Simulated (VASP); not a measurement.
# TiGa3: cell size against the level of theory, part 2 of 3

How close do the usual functionals, with and without dispersion, come to the cell of TiGa3? The start is a cell from a database of measured crystal structures.

VASP 6.6.1, plane waves and PAW; the level of theory is named at each step.

Still holding for the runs below: This run has no spin polarisation. Its electron count is odd, so without a moment it is a metal by construction.

So far. Step 2 (Relaxation with PBEsol): It ends with forces that vanish by symmetry and a pressure of -0.06 GPa. The volume lies -3.3 % from that of the database's start, which holds the thermal and zero-point expansion of its experiment. The conventional cell has a = 3.749 and c = 8.674 Å.

## 3. Relaxation with LDA

This step: LDA; plane waves and PAW (Ti_sv, Ga_d) (VASP 6.6.1).

LDA, the lowest rung, knows the local density alone.

Contents of INCAR:

```
SYSTEM = TiGa3
PREC = Accurate
ENCUT = 520
EDIFF = 1E-06
NELM = 100
ISMEAR = -1
SIGMA = 0.05
LREAL = .FALSE.
ALGO = Normal
GGA = CA
NBANDS = 31
LASPH = .TRUE.
LORBIT = 11
LWAVE = .FALSE.
LCHARG = .FALSE.
KPAR = 2
IBRION = 2
NSW = 60
ISIF = 3
EDIFFG = -0.01
```

Contents of POSCAR:

```
TiGa3
1.0
   -1.8975000000      1.8975000000      4.3740000000
    1.8975000000     -1.8975000000      4.3740000000
    1.8975000000      1.8975000000     -4.3740000000
Ti Ga
1 3
Direct
    0.0000000000      0.0000000000      0.0000000000
    0.5000000000      0.5000000000      0.0000000000
    0.7500000000      0.2500000000      0.5000000000
    0.2500000000      0.7500000000      0.5000000000
```

Contents of KPOINTS:

```
Automatic mesh
0
Gamma
10 10 10
0 0 0
```

Potentials, in the order of the species: Ti_sv and Ga_d (PBE family, release 64).

Command:

```bash
> mpirun -np 2 vasp_std
```

What it wrote:

```text
[banner, memory and clock lines left out]
running    2 mpi-ranks, on    1 nodes
 distrk:  each k-point on    1 cores,    2 groups
 distr:  one band on    1 cores,    1 groups

 POSCAR found type information on POSCAR TiGa
 POSCAR found :  2 types and       4 ions
 [... a notice as in an earlier step ...]

 LDA part: xc-table for (Slater(with rela. corr.)+CA(PZ))
 , standard interpolation
 POSCAR, INCAR and KPOINTS ok, starting setup
 FFT: planning ... GRIDC
 FFT: planning ... GRID_SOFT
 FFT: planning ... GRID
 WAVECAR not read
 entering main loop
       N       E                     dE             d eps       ncg     rms          rms(c)
DAV:   1     0.404032646802E+03    0.40403E+03   -0.24871E+04  6464   0.301E+03
DAV:   2     0.274899610215E+02   -0.37654E+03   -0.36936E+03  6494   0.590E+02
DAV:   3    -0.206746045179E+02   -0.48165E+02   -0.47495E+02  7994   0.172E+02
DAV:   4    -0.232638519990E+02   -0.25892E+01   -0.25519E+01  9317   0.372E+01
DAV:   5    -0.233415307621E+02   -0.77679E-01   -0.77657E-01  8444   0.548E+00    0.110E+01
DAV:   6    -0.220140014944E+02    0.13275E+01   -0.22464E+01  7915   0.250E+01    0.624E+00
DAV:   7    -0.213170548032E+02    0.69695E+00   -0.80590E+00  7838   0.179E+01    0.292E+00
DAV:   8    -0.212239342031E+02    0.93121E-01   -0.89839E-01  6806   0.867E+00    0.729E-01
DAV:   9    -0.212154072177E+02    0.85270E-02   -0.92659E-02  8377   0.632E+00    0.289E-01
DAV:  10    -0.212156909128E+02   -0.28370E-03   -0.12108E-02  8012   0.124E+00    0.122E-01
DAV:  11    -0.212157151615E+02   -0.24249E-04   -0.15618E-03  9613   0.416E-01    0.706E-02
DAV:  12    -0.212157009552E+02    0.14206E-04   -0.21838E-04  9483   0.424E-01    0.251E-02
DAV:  13    -0.212157070644E+02   -0.61092E-05   -0.12697E-04 11671   0.209E-01    0.549E-03
DAV:  14    -0.212157105534E+02   -0.34889E-05   -0.45139E-05  7706   0.174E-01    0.438E-03
DAV:  15    -0.212157103235E+02    0.22989E-06   -0.57884E-06  6718   0.834E-02
   1 F= -.21215710E+02 E0= -.21209476E+02  d E =-.212157E+02
 curvature:   0.00 expect dE= 0.000E+00 dE for cont linesearch  0.000E+00
 trial: gam= 0.00000 g(F)=  0.909E-47 g(S)=  0.277E+00 ort = 0.000E+00 (trialstep = 0.100E+01)
 search vector abs. value=  0.277E+00
 bond charge predicted
       N       E                     dE             d eps       ncg     rms          rms(c)
DAV:   1    -0.278304247341E+02   -0.66147E+01   -0.99643E+01  8067   0.116E+02    0.175E+01
DAV:   2    -0.223828451350E+02    0.54476E+01   -0.22304E+01  8296   0.661E+01    0.611E+00
DAV:   3    -0.216651235925E+02    0.71772E+00   -0.38954E+00  9443   0.166E+01    0.394E+00
DAV:   4    -0.213089201170E+02    0.35620E+00   -0.12455E+00  8860   0.117E+01    0.156E+00
DAV:   5    -0.212865334176E+02    0.22387E-01   -0.14446E-01  9002   0.350E+00    0.109E+00
DAV:   6    -0.212816770321E+02    0.48564E-02   -0.31983E-02  8399   0.224E+00    0.351E-01
DAV:   7    -0.212802397817E+02    0.14373E-02   -0.84116E-03  9673   0.252E+00    0.818E-02
DAV:   8    -0.212802375305E+02    0.22513E-05   -0.10445E-03  8128   0.286E-01    0.275E-02
DAV:   9    -0.212802326698E+02    0.48607E-05   -0.91218E-05  8167   0.171E-01    0.851E-03
DAV:  10    -0.212802327943E+02   -0.12450E-06   -0.19162E-05  7337   0.157E-01    0.558E-03
DAV:  11    -0.212802327803E+02    0.13967E-07   -0.56844E-06  6999   0.284E-02
   2 F= -.21280233E+02 E0= -.21275084E+02  d E =-.645225E-01
[...]
3 F= -.21309685E+02 E0= -.21304178E+02  d E =-.939745E-01
[...]
4 F= -.21309634E+02 E0= -.21304114E+02  d E =-.939240E-01
[...]
5 F= -.21309666E+02 E0= -.21304159E+02  d E =-.316154E-04
[...]
6 F= -.21309682E+02 E0= -.21304185E+02  d E =-.474265E-04
 curvature:  -0.17 expect dE=-0.838E-05 dE for cont linesearch -0.427E-05
 ZBRENT: increasing intervall
 opt :   2.8808  next Energy=   -21.309696 (dE=-0.618E-04)
 bond charge predicted
       N       E                     dE             d eps       ncg     rms          rms(c)
DAV:   1    -0.213098498595E+02   -0.16802E-03   -0.32602E-03  7533   0.621E-01    0.838E-02
DAV:   2    -0.213097455395E+02    0.10432E-03   -0.48510E-04  7395   0.290E-01    0.419E-02
DAV:   3    -0.213097120729E+02    0.33467E-04   -0.11388E-04  8299   0.103E-01    0.261E-02
DAV:   4    -0.213096968076E+02    0.15265E-04   -0.52674E-05  9488   0.588E-02    0.701E-03
DAV:   5    -0.213096967254E+02    0.82183E-07   -0.79597E-06  7039   0.333E-02
   7 F= -.21309697E+02 E0= -.21304220E+02  d E =-.623603E-04
 curvature:  -0.58 expect dE=-0.317E-05 dE for cont linesearch -0.237E-10
 trial: gam=-0.05835 g(F)=  0.106E-46 g(S)=  0.548E-05 ort = 0.236E-07 (trialstep = 0.132E+01)
 search vector abs. value=  0.553E-05
 reached required accuracy - stopping structural energy minimisation
```

It took 11 min on 2 MPI ranks of AMD EPYC 9R14 (Zen 4), shared host; peak memory 0.58 GiB; 19 min of CPU time.

OUTCAR, selected parts (step 3):

```text
The static configuration has the point symmetry D_4h.

 Found    102 irreducible k-points:

   NELECT =      51.0000    total number of electrons

 E-fermi :   7.9678

 k-point     1 :       0.0000    0.0000    0.0000
  band No.  band energies     occupation
    ...
     21       3.9327      2.00000
     22       4.6591      2.00000
     23       6.6357      2.00000
     24       6.6357      2.00000
     25       6.7216      2.00000
     26       8.7259      0.00000
     27       9.1864      0.00000
     28      10.2812      0.00000
     29      10.2812      0.00000
     30      11.3267      0.00000
    ...

 k-point     2 :       0.1000   -0.0000    0.0000
  band No.  band energies     occupation
    ...
     21       3.5967      2.00000
     22       5.0126      2.00000
     23       5.9217      2.00000
     24       6.6074      2.00000
     25       6.7326      2.00000
     26       8.6832      0.00000
     27       9.4030      0.00000
     28       9.8412      0.00000
     29      10.8161      0.00000
     30      10.8754      0.00000
    ...

  Total       -0.0083518     -0.0083518     -0.0177505      0.0000000      0.0000000      0.0000000
  in kB       -0.2266956     -0.2266956     -0.4818059      0.0000000      0.0000000      0.0000000
  external PRESSURE =      -0.3117323 kB  Pullay stress =       0.0000000 kB

  energy-cutoff  :      520.00
  volume of cell :       59.03
      direct lattice vectors                 reciprocal lattice vectors
    -1.852642360  1.852642360  4.299387496     0.000000000  0.269884793  0.116295635
     1.852642360 -1.852642360  4.299387496     0.269884793  0.000000000  0.116295635
     1.852642360  1.852642360 -4.299387496     0.269884793  0.269884793  0.000000000

 POSITION                                       TOTAL-FORCE (eV/Angst)
 -----------------------------------------------------------------------------------
      0.00000      0.00000     -0.00000         0.000000      0.000000      0.000000
      0.00000      0.00000      4.29939         0.000000      0.000000      0.000000
      0.00000      1.85264      2.14969         0.000000     -0.000000      0.000000
      1.85264      0.00000      2.14969        -0.000000     -0.000000     -0.000000
 -----------------------------------------------------------------------------------
    total drift:                               -0.000000     -0.000000      0.000000

  FREE ENERGIE OF THE ION-ELECTRON SYSTEM (eV)
  ---------------------------------------------------
  free  energy   TOTEN  =       -21.3096967254 eV

  energy  without entropy=      -21.2987423839  energy(sigma->0) =      -21.30421955

 total charge
# of ion       s       p       d       tot
------------------------------------------
    1        2.154   6.117   2.079  10.350
    2        0.993   0.800   9.999  11.792
    3        0.905   0.854   9.992  11.751
    4        0.905   0.854   9.992  11.751
--------------------------------------------------
tot          4.958   8.625  32.062  45.645

[... 8 parts as in an earlier step ...]

[... 5 further parts left out ...]
```

The PAW data sets were made with PBE, though LDA sets exist; this is a small mismatch.

Relaxation path:

```
step  energy less that of the first step (eV)  largest force (eV/Å)  pressure (GPa)  volume (Å³)
   1                                   0.0000                0.0000           -6.98        62.99
   2                                  -0.0645                0.0000            4.74        56.94
   3                                  -0.0940                0.0000            0.10        58.99
   4                                  -0.0939                0.0000           -0.42        59.07
   5                                  -0.0940                0.0000           -0.10        59.06
   6                                  -0.0940                0.0000           -0.09        59.05
   7                                  -0.0940                0.0000           -0.03        59.03
```

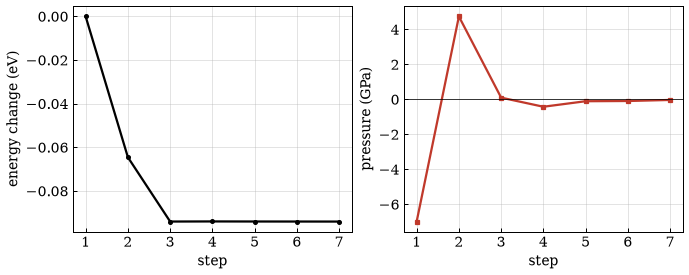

Energy and pressure along the relaxation.

```
conventional cell, symmetrised  before  after  change
                         a (Å)   3.795  3.705  -2.4 %
                         b (Å)   3.795  3.705  -2.4 %
                         c (Å)   8.748  8.599  -1.7 %
              volume (Å³/atom)   15.75  14.76  -6.3 %
```

Final coordinates:

```
Ti Ga
1.0
    -1.85264    1.85264    4.29939
     1.85264   -1.85264    4.29939
     1.85264    1.85264   -4.29939
Ti Ga
1 3
Direct
  0.00000 0.00000 0.00000
  0.50000 0.50000 0.00000
  0.75000 0.25000 0.50000
  0.25000 0.75000 0.50000
```

This step gave:

```yaml
free_energy_toten: -21.31 eV
energy_at_zero_smearing: -21.30 eV
fermi_energy: 7.968 eV
pressure: -0.03117 GPa
scf_cycles_over_all_ionic_steps: 58
```

It ends at 14.76 Å³/atom, -6.3 % from the start, with -0.03 GPa left. The conventional cell has a = 3.705 and c = 8.599 Å.

## 4. Relaxation with PBE

This step: PBE; plane waves and PAW (Ti_sv, Ga_d) (VASP 6.6.1).

PBE, the usual starting point, adds the gradient of the density.

Changes to INCAR since step 3:

```diff
@@ -9,3 +9,3 @@
 ALGO = Normal
-GGA = CA
+GGA = PE
 NBANDS = 31
```

POSCAR is that of step 3.

KPOINTS is that of step 3.

Command:

```bash
> mpirun -np 2 vasp_std
```

What it wrote:

```text
[banner, memory and clock lines left out]
running    2 mpi-ranks, on    1 nodes
[...]
LDA part: xc-table for (Slater+PW92), standard interpolation
 POSCAR, INCAR and KPOINTS ok, starting setup
[...]
entering main loop
       N       E                     dE             d eps       ncg     rms          rms(c)
DAV:   1     0.406210720087E+03    0.40621E+03   -0.24950E+04  6465   0.302E+03
DAV:   2     0.307596749089E+02   -0.37545E+03   -0.36828E+03  6471   0.592E+02
DAV:   3    -0.171971178778E+02   -0.47957E+02   -0.47318E+02  8058   0.170E+02
DAV:   4    -0.197613639629E+02   -0.25642E+01   -0.25274E+01  9287   0.368E+01
[...]
DAV:  13    -0.180325071945E+02   -0.11055E-04   -0.96071E-05 10011   0.132E-01    0.623E-03
DAV:  14    -0.180325074485E+02   -0.25401E-06   -0.25159E-05  7693   0.129E-01    0.313E-03
DAV:  15    -0.180325071528E+02    0.29577E-06   -0.38971E-06  6549   0.902E-02
   1 F= -.18032507E+02 E0= -.18026388E+02  d E =-.180325E+02
[... from here on, the cycles between the ionic steps are left out ...]
   2 F= -.18035875E+02 E0= -.18029684E+02  d E =-.336825E-02
   3 F= -.18036418E+02 E0= -.18030248E+02  d E =-.391078E-02
   4 F= -.18036385E+02 E0= -.18030218E+02  d E =-.387746E-02
   5 F= -.18036415E+02 E0= -.18030247E+02  d E =-.390787E-02
   6 F= -.18036408E+02 E0= -.18030239E+02  d E =-.390043E-02
   7 F= -.18036610E+02 E0= -.18030502E+02  d E =-.201938E-03
   8 F= -.18036647E+02 E0= -.18030569E+02  d E =-.238995E-03
[...]
reached required accuracy - stopping structural energy minimisation
```

Elapsed: 12 min, on 2 MPI ranks; peak memory 0.68 GiB.

From OUTCAR (step 4):

```text
  Total        0.0121078      0.0121078      0.0385318      0.0000000      0.0000000      0.0000000
  in kB        0.3039542      0.3039542      0.9673021      0.0000000      0.0000000      0.0000000
  external PRESSURE =       0.5250702 kB  Pullay stress =       0.0000000 kB

 POSITION                                       TOTAL-FORCE (eV/Angst)
 -----------------------------------------------------------------------------------
      0.00000      0.00000      0.00000        -0.000000      0.000000     -0.000000
      0.00000      0.00000      4.40955        -0.000000      0.000000     -0.000000
      0.00000      1.90220      2.20478         0.000000     -0.000000      0.000000
      1.90220      0.00000      2.20478        -0.000000      0.000000      0.000000
 -----------------------------------------------------------------------------------
    total drift:                               -0.000000     -0.000000      0.000000

  FREE ENERGIE OF THE ION-ELECTRON SYSTEM (eV)
  ---------------------------------------------------
  free  energy   TOTEN  =       -18.0366465819 eV

  energy  without entropy=      -18.0244918902  energy(sigma->0) =      -18.03056924

[... 2 parts as in an earlier step ...]

[... 2 further parts left out ...]
[key lines of the parts left out:]
E-fermi :   7.5070
```

The steps of the relaxation:

```
step  energy less that of the first step (eV)  largest force (eV/Å)  pressure (GPa)  volume (Å³)
   1                                   0.0000                0.0000            1.35        62.99
   2                                  -0.0034                0.0000           -0.60        64.21
   3                                  -0.0039                0.0000           -0.20        63.87
   4                                  -0.0039                0.0000            0.23        63.79
   5                                  -0.0039                0.0000           -0.13        63.85
   6                                  -0.0039                0.0000            0.10        63.83
   7                                  -0.0041                0.0000            0.03        63.82
   8                                  -0.0041                0.0000            0.05        63.82
```

```
conventional cell, symmetrised  before  after  change
                         a (Å)   3.795  3.804  +0.2 %
                         b (Å)   3.795  3.804  +0.2 %
                         c (Å)   8.748  8.819  +0.8 %
              volume (Å³/atom)   15.75  15.96  +1.3 %
```

The relaxed structure:

```
Ti Ga
1.0
    -1.90220    1.90220    4.40955
     1.90220   -1.90220    4.40955
     1.90220    1.90220   -4.40955
Ti Ga
1 3
Cartesian
  0.0000 0.0000 0.0000
  0.0000 0.0000 4.4096
  0.0000 1.9022 2.2048
  1.9022 0.0000 2.2048
```

It ends at 15.96 Å³/atom, +1.3 % from the start, with 0.05 GPa left. The conventional cell has a = 3.804 and c = 8.819 Å.

## 5. Relaxation with r2SCAN

This step: r2SCAN; plane waves and PAW (Ti_sv, Ga_d) (VASP 6.6.1).

r2SCAN adds the kinetic-energy density, costs more than a GGA and is run with LASPH.

Changes to INCAR since step 4:

```diff
@@ -9,5 +9,5 @@
 ALGO = Normal
-GGA = PE
+METAGGA = R2SCAN
+LASPH = .TRUE.
 NBANDS = 31
-LASPH = .TRUE.
 LORBIT = 11
```

POSCAR is that of step 4.

KPOINTS is that of step 4.

Command:

```bash
> mpirun -np 2 vasp_std
```

What it wrote:

```text
[banner, memory and clock lines left out]
running    2 mpi-ranks, on    1 nodes
[...]
[... a notice as in an earlier step ...]

 LDA part: xc-table for (None), standard interpolation
 POSCAR, INCAR and KPOINTS ok, starting setup
[...]
entering main loop
       N       E                     dE             d eps       ncg     rms          rms(c)
DAV:   1     0.383604427353E+03    0.38360E+03   -0.25610E+04  6464   0.311E+03
DAV:   2    -0.397163930302E+01   -0.38758E+03   -0.38024E+03  6473   0.612E+02
DAV:   3    -0.541720964503E+02   -0.50200E+02   -0.49524E+02  8230   0.176E+02
DAV:   4    -0.569523360158E+02   -0.27802E+01   -0.27389E+01  9238   0.384E+01
[...]
DAV:  13    -0.488816176359E+02    0.30932E-04   -0.68580E-05 10085   0.903E-02    0.447E-03
DAV:  14    -0.488816103492E+02    0.72867E-05   -0.88705E-06  6934   0.638E-02    0.125E-03
DAV:  15    -0.488816110450E+02   -0.69574E-06   -0.11600E-06  4629   0.113E-02
   1 F= -.48881611E+02 E0= -.48875854E+02  d E =-.488816E+02
[... from here on, the cycles between the ionic steps are left out ...]
   2 F= -.48887956E+02 E0= -.48882615E+02  d E =-.634482E-02
   3 F= -.48889876E+02 E0= -.48884404E+02  d E =-.826458E-02
   4 F= -.48889860E+02 E0= -.48884374E+02  d E =-.824877E-02
   5 F= -.48889872E+02 E0= -.48884391E+02  d E =-.826071E-02
   6 F= -.48890036E+02 E0= -.48884609E+02  d E =-.164438E-03
 trial-energy change:   -0.000164  1 .order   -0.000170   -0.000274   -0.000066
 step:   1.3228(harm=  1.2306)  dis= 0.00000  next Energy=   -48.890050 (dE=-0.178E-03)
 reached required accuracy - stopping structural energy minimisation
```

It took 36 min on 2 MPI ranks; peak memory 0.7 GiB; 70 min of CPU time.

Parts of OUTCAR (step 5):

```text
  Total       -0.0152493     -0.0152493      0.0317933      0.0000000      0.0000000      0.0000000
  in kB       -0.3948056     -0.3948056      0.8231305      0.0000000      0.0000000      0.0000000
  external PRESSURE =       0.0111731 kB  Pullay stress =       0.0000000 kB

 POSITION                                       TOTAL-FORCE (eV/Angst)
 -----------------------------------------------------------------------------------
      1.88230      1.88230      4.36657        -0.000000     -0.000000     -0.000000
      1.88230      1.88230      0.00000        -0.000000     -0.000000     -0.000000
      0.00000      1.88230      2.18329        -0.000000      0.000000      0.000000
      1.88230      0.00000      2.18329         0.000000      0.000000     -0.000000
 -----------------------------------------------------------------------------------
    total drift:                               -0.000000     -0.000000      0.000000

  FREE ENERGIE OF THE ION-ELECTRON SYSTEM (eV)
  ---------------------------------------------------
  free  energy   TOTEN  =       -48.8900361905 eV

  energy  without entropy=      -48.8791822614  energy(sigma->0) =      -48.88460923

[... 2 parts as in an earlier step ...]

[... 2 further parts left out ...]
[key lines of the parts left out:]
E-fermi :   7.7639
```

(Continued in part 3 of 3.)

[Lines on the potential files, build, host, timing and source positions are cut from VASP's logs without a mark.]

[Logs are printed without paths, hosts, clocks, repeated set-up lines and the standing remarks that a program may print on its own settings, such as how far it seeks lower states.]

[Hosts, paths, dates, database ids (printed as entryN), source tags and the programs' standing remarks are cut or masked in the printed files.]

[A measured line is paired with the nearest computed mode of its activity, which favours agreement.]

[In band tables of VASP the shares of atoms and orbitals are scaled to a sum of 1 inside the atoms' spheres.]
